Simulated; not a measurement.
# Ba3MgTa2O9: spectral function in the small cell's zone, part 3 of 3

Wanted: the spectral function A(k,E) of Ba3MgTa2O9 along the parent's path. Spin–orbit coupling is left out of the bands unless a step names it.

DFT, r2SCAN, plane-wave PAW, default files, scalar-relativistic (the session's first sound run).

So far, gap on the k-mesh (eV): step 2 (unfolding onto the small cell) 3.84.

## 3. With LDA

This step: DFT, LDA, plane-wave PAW, default files, scalar-relativistic.

The run is repeated with LDA on the same cell, to see how much the levels hang on the functional.

input.yaml reads:

```yaml
crystal:
  lattice:
    - [5.77385, 0.0, 0.0]
    - [-2.886925, 5.0003007776, 0.0]
    - [0.0, 0.0, 7.09376]
  atoms:
    - { symbol: Ta, position: [0.6666666667, 0.3333333333, 0.8224], spin: 0.6 }
    - { symbol: Ta, position: [0.3333333333, 0.6666666667, 0.1776], spin: -0.6 }
    - { symbol: Ba, position: [0.0, 0.0, 0.0] }
    - { symbol: Ba, position: [0.6666666667, 0.3333333333, 0.335] }
    - { symbol: Ba, position: [0.3333333333, 0.6666666667, 0.665] }
    - { symbol: Mg, position: [0.0, 0.0, 0.5] }
    - { symbol: O, position: [0.82918, 0.17082, 0.67485] }
    - { symbol: O, position: [0.82918, 0.65836, 0.67485] }
    - { symbol: O, position: [0.34164, 0.17082, 0.67485] }
    - { symbol: O, position: [0.17082, 0.82918, 0.32515] }
    - { symbol: O, position: [0.65836, 0.82918, 0.32515] }
    - { symbol: O, position: [0.17082, 0.34164, 0.32515] }
    - { symbol: O, position: [0.5, 0.5, 0.0] }
    - { symbol: O, position: [0.0, 0.5, 0.0] }
    - { symbol: O, position: [0.5, 0.0, 0.0] }
magnetization:
  spin_polarized: true
kpoints:
  mp_grid: { grid: [6, 6, 4] }
scf:
  occupations: { method: fermi_dirac, width: 0.02 }
  n_extra_bands: 13
hamiltonian:
  xc: lda
  pseudopotentials: { kind: paw }
output:
  forces: true
  stress: true
  eigenstates:
    kpoints:
      - [0.0, 0.0, 0.0]
      - [0.00013088, 0.062369, -0.06263075]
      - [0.00026175, 0.124738, -0.1252615]
      - [0.00039262, 0.187107, -0.18789225]
      - [0.0005235, 0.249476, -0.250523]
      - [0.00065438, 0.311845, -0.31315375]
      # [... 46 more points ...]
      - [0.3749985, -0.3760485, 0.1260515]
      - [0.43749825, -0.43854825, 0.06355175]
    e_range: [-7.0, 6.0]
    unfold: { supercell_matrix: [[1, 0, -1], [0, 1, 1], [1, -1, 1]] }
```

Launch:

```console
$ dft run input.yaml --threads 4 --pin off --max-ram 10240MiB --backend cpu --events-out ev --progress --plain --runs-dir out
```

Numbers of over 12 decimals in the logs are rounded to 6 here.

What it wrote:

```text
[...]
Crystal: 15 atoms, lattice volume = 204.804 Å³
Basis set: ecut = 420 eV, 4031 PW (Γ)
Bands: 73, of which v1, the nominal top of the filled ones, is band 60 counted from 1 (59 counted from 0)
Symmetry: 6 space group operations
[...]
k-points: 24 of 144 (time reversal used)
[...]
Starting moments: Σ|m| = 1.2 μB on 2 of 15 sites
[...]
SCF iter   1: F=—  HF=-43629.907959 eV  |F-HF|=—  |Δ(HF+E_count)|=         —  Δρ=3.03e-2 (↑3.03e-2 ↓3.03e-2)  dr2=6.75e0  dr2_m=9.12e-2  M=0.000 μB ∫|m|=0.124 μB  β_m=0.30  ethr=3.10e-3  ⟨swp⟩=8.3  Hψ=16204  notcnv=0  defer=28
[...]
SCF iter  11: F=-43627.468948 eV  HF=-43627.468948 eV  |F-HF|=1.33e-9  |Δ(HF+E_count)|=  1.75e-10  Δρ=4.22e-7 (↑4.22e-7 ↓4.19e-7)  dr2=1.50e-9  dr2_m=5.01e-14  M=0.000 μB ∫|m|=0.000 μB  ethr=4.27e-12  ⟨swp⟩=13.7  Hψ=18834  notcnv=0
SCF 1 converged in 11 iterations: F = -43627.468948 eV  dr2 = 1.50e-9
[...]
NSCF: frozen V_eff on 54 k-points
SCF converged after 11 iterations
Magnetization: 0.0000 μB (60.0000 up, 60.0000 down)
Absolute magnetization: 0.0000 μB (∫|ρ↑−ρ↓|, with the PAW one-centre terms)
[...]
Per-site moments (μB) at R_I (Å): [(5.79345986030437e-9, 0.797409), (-6.1418585502290654e-9, 0.797409), (1.256900493860376e-10, 1.183983), (2.963589878508459e-10, 1.191329), (-6.767289276648795e-10, 1.191329), (-3.4161291294861284e-10, 0.870830), (9.547257076444257e-9, 0.797409), (9.54725697381527e-9, 0.797409), (9.547257041018782e-9, 0.797409), (-4.602975730482647e-9, 0.797409), (-4.602975761481102e-9, 0.797409), (-4.602975696304197e-9, 0.797409), (-2.2167493880461537e-9, 0.861852), (-2.216749333036864e-9, 0.861852), (-2.2167494143950826e-9, 0.861852)]
Free energy (F): -43627.468948 eV
[...]
Internal energy: -43627.468948 eV  (E = F + TS)
E sigma→0 (E₀):  -43627.468948 eV
Fermi energy:    11.267324 eV
[...]
--- Forces (eV/Å), atoms counted from 1 ---
  atom   1  Ta    -0.00000000    -0.00000000    -0.10768186
  atom   2  Ta     0.00000000     0.00000000     0.10767253
  atom   3  Ba     0.00000000     0.00000000     0.00000930
  atom   4  Ba     0.00000000     0.00000000     0.03448798
  atom   5  Ba    -0.00000000    -0.00000000    -0.03449376
  atom   6  Mg    -0.00000000    -0.00000000    -0.00001338
  atom   7  O     -0.28218574     0.16292001     0.16812770
  atom   8  O      0.00000000    -0.32584003     0.16812770
  atom   9  O      0.28218574     0.16292001     0.16812770
  atom  10  O      0.28218526    -0.16291974    -0.16812280
  atom  11  O     -0.28218526    -0.16291974    -0.16812280
  atom  12  O      0.00000000     0.32583947    -0.16812280
  atom  13  O     -0.00000521     0.00000301     0.00000579
  atom  14  O      0.00000521     0.00000301     0.00000579
  atom  15  O      0.00000000    -0.00000601     0.00000579
  max |Σ_I F_I| component: 1.29e-5 eV/Å
--- Stress (GPa, compression-positive) ---
       -6.700865      -0.000000      -0.000000
       -0.000000      -6.700865       0.000000
       -0.000000       0.000000      -6.506098
  P = ⅓ Tr σ = -6.6359 GPa (-66.359 kbar)
--- Band table (eV; the first three rows and the last of 48) ---
  k-point 0 ↑: bands = [... 56 lower, 9.3099, 9.3729, 9.4473, 9.4473, 12.8866, 13.0445, 13.0445, 14.4820, ... 9 higher]
  k-point 1 ↑: bands = [... 56 lower, 9.2818, 9.4813, 9.4813, 9.5368, 13.0664, 13.2229, 13.2229, 14.7125, ... 9 higher]
  k-point 2 ↑: bands = [... 56 lower, 9.2421, 9.6115, 9.6115, 9.6122, 13.2869, 13.3857, 13.3857, 14.5749, ... 9 higher]
  k-point 23 ↓: bands = [... 56 lower, 8.9215, 8.9853, 8.9976, 8.9976, 13.8757, 13.8757, 13.8837, 14.7714, ... 9 higher]
```

It took 69 s on 4 threads of AMD EPYC 9R14 (Zen 4), shared host; peak memory 1.3 GiB.

This step gave:

| Quantity | Value |
| --- | --- |
| free energy | -43627.4689 eV |
| Fermi energy | 11.27 eV |
| pressure | -6.636 GPa |
| gap on the k-mesh | 3.274 eV |

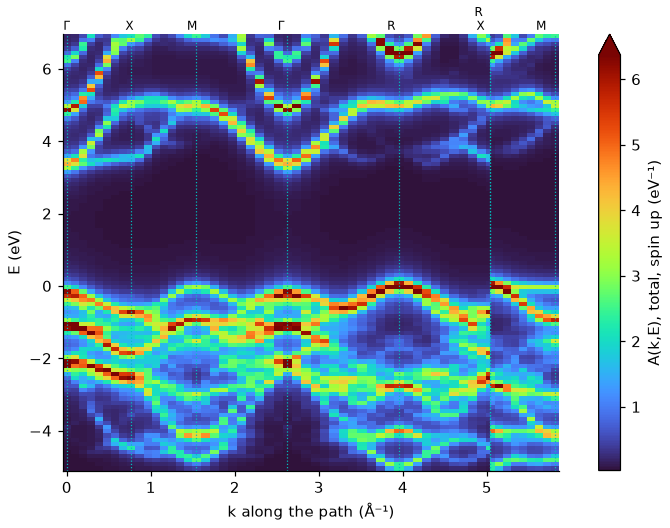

A(k,E), total, spin up over k along the path and E. Zero: valence-band maximum.

Peaks of A(k,E) at the labelled points: for each region the eleven nearest the zero at most, each over 6 % of that point's highest, and the highest may be left out; weight and spread sum the levels within three half widths or 0.3 eV, so near peaks share levels. Peaks of the spectral function:

| point | weight on | E (eV) | A (1/eV) | weight near the peak | rms spread of levels (eV) |
| --- | --- | --- | --- | --- | --- |
| Γ | total | -2.12 | 19.21 | 6.557 | 0.056 |
| Γ | total | -1.1 | 18.79 | 5.763 | 0.004 |
| Γ | total | -0.18 | 13.02 | 5.173 | 0.066 |
| Γ | total | 3.42 | 9.948 | 4.078 | 0.075 |
| Γ | total | 4.88 | 12.81 | 3.988 | 0 |
| Γ | total | 6.28 | 6.282 | 1.949 | 0 |
| X | total | -4.44 | 4.805 | 1.506 | 0.036 |
| X | total | -3.54 | 1.13 | 0.253 | 0.049 |
| X | total | -3.02 | 2.159 | 0.466 | 0.073 |
| X | total | -2.5 | 12.93 | 5.99 | 0.095 |
| X | total | -1.84 | 11.06 | 3.96 | 0.072 |
| X | total | -1.42 | 3.636 | 1.686 | 0.137 |
| X | total | -1.2 | 4.284 | 1.494 | 0.109 |
| X | total | -0.72 | 12.35 | 4.292 | 0.05 |
| X | total | 3.56 | 4.22 | 1.306 | 0 |
| X | total | 5.04 | 7.004 | 2.602 | 0.054 |
| X | total | 6.82 | 6.71 | 1.966 | 0 |
| M | total | -4.78 | 5.712 | 1.702 | 0 |
| M | total | -4.16 | 7.87 | 3.35 | 0.069 |
| M | total | -3.38 | 2.711 | 0.595 | 0.014 |
| M | total | -3.02 | 7.601 | 2.468 | 0.051 |
| M | total | -2.06 | 2.251 | 0.767 | 0.107 |
| M | total | -1.52 | 7.385 | 2.656 | 0.084 |
| M | total | -0.94 | 11.62 | 4.106 | 0.062 |
| M | total | -0.04 | 6.513 | 1.968 | 0 |
| M | total | 4.82 | 5.034 | 3.634 | 0.113 |
| M | total | 5.02 | 8.451 | 3.577 | 0.102 |
| M | total | 6.94 | 5.426 | 1.931 | 0.072 |
| R | total | -4.98 | 6.114 | 1.874 | 0 |
| R | total | -4 | 9.972 | 3.085 | 0 |
| R | total | -3.14 | 2.854 | 0.636 | 0.032 |
| R | total | -2.74 | 11.95 | 3.652 | 0.023 |
| R | total | -2.44 | 5.609 | 4.812 | 0.141 |
| R | total | -1.7 | 1.969 | 0.842 | 0.117 |
| R | total | -1.48 | 1.696 | 0.842 | 0.117 |
| R | total | 0 | 18.8 | 5.895 | 0 |
| R | total | 4.98 | 8.641 | 2.942 | 0.032 |
| R | total | 6.42 | 18.14 | 6.087 | 0.058 |

Edge weights, by row:

| state (among the solved points) | E (eV) | k1 | k2 | k3 | weight |
| --- | --- | --- | --- | --- | --- |
| valence top | 0 | 0.5 | 0.499 | 0.5 | 0.985 |
| conduction bottom | 3.274 | 0 | 0 | 0 | 0.682 |
| conduction bottom | 3.274 | 0.6667 | 0.3333 | 0.6667 | 0.159 |
| conduction bottom | 3.274 | 0.3333 | 0.6667 | 0.3333 | 0.159 |

Levels are drawn here with a half width of 0.1 eV, so heights of A(k,E) don't compare between steps with other widths.

Side by side:

| quantity | this run | base run | difference |
| --- | --- | --- | --- |
| gap on the k-mesh (eV) | 3.2744 | 3.8371 | -0.563 |

The two runs differ clearly in the gap on the k-mesh: 3.27 eV against 3.84 eV.

At this level the gap is 3.27 eV on the k-mesh of the self-consistent run, which can miss the band edges. Forces of up to 0.37 eV/Å remain, so this geometry is not at rest at this level. At -6.6 GPa the cell is away from the equilibrium volume of this level: left free, it would shrink. The starting moments have collapsed: the run ends non-magnetic.

## 4. What came out

| Property | Result |
| --- | --- |
| least gap of the main run, on its meshes and path | 3.84 eV |
| valence top among the solved points | 0.00 eV, weight 0.98 at (0.50, 0.50, 0.50) of the small cell's zone |
| conduction bottom among the solved points | 3.84 eV, weight 0.68 at (0.00, 0.00, 0.00) of the small cell's zone |
| weight of the stored levels near the edges (6 eV each way at most) held by levels of under half a state | 26 %, in 16.9 levels a point |
| strongest listed peak within 13 eV of the zero, at 1486.7 eV | 10.3 eV binding, mostly Ba 5p |
| strongest listed peak within 13 eV of the zero, at 21.2 eV | 0.7 eV binding, mostly O 2p |
| Ta 5d centre of the filled part | -6.01 eV (2.9 states an atom) |

In words: In Ba3MgTa2O9, 37 % of the unfolded weight of the stored levels near the edges (6 eV each way at most) lies in levels of weight 0.8 or more, which follow one band of the small cell, and 26 % in levels under 0.5 (counting the strongest levels, 40 or so a point); close or degenerate levels can share a band's weight without a visible splitting, and the cell has a gap of 3.84 eV. At 21.2 eV the valence spectrum has its highest listed peaks within 8.75 eV at 0.7 eV (O 2p), 2.7 eV (O 2p) and 4.3 eV (O 2p). At 1486.7 eV the valence spectrum has its highest listed peak within 13 eV at 10.3 eV (Ba 5p). The shell named is the one with most of the intensity, cross sections included, not always the one with most states there. With LDA, the gap moves from 3.84 to 3.27 eV. Spin–orbit coupling is left out, which matters for the heavy atoms here. Semilocal Kohn–Sham gaps are too small. The small cell is a construct: the lattice that results if the sites told apart by the superstructure are taken as alike. No such crystal need exist. Point labels of the unfolded spectra are those of the small cell's ideal zone; band tables of other cells use their own zones, and a strained cell shifts the points a little. In an ordered cell, fractional weights come from the new period, which folds the small cell's bands onto each other and mixes them.

[Logs are printed without paths, hosts, clocks, repeated set-up lines and the standing remarks that a program may print on its own settings, such as how far it seeks lower states.]

[Hosts, paths, dates, database ids (printed as entryN), source tags and the programs' standing remarks are cut or masked in the printed files.]

[Maps of the electrostatic potential energy from the program leave out the sawtooth potential of an applied field or a dipole correction, so their vacuum need not be flat; work functions include it.]
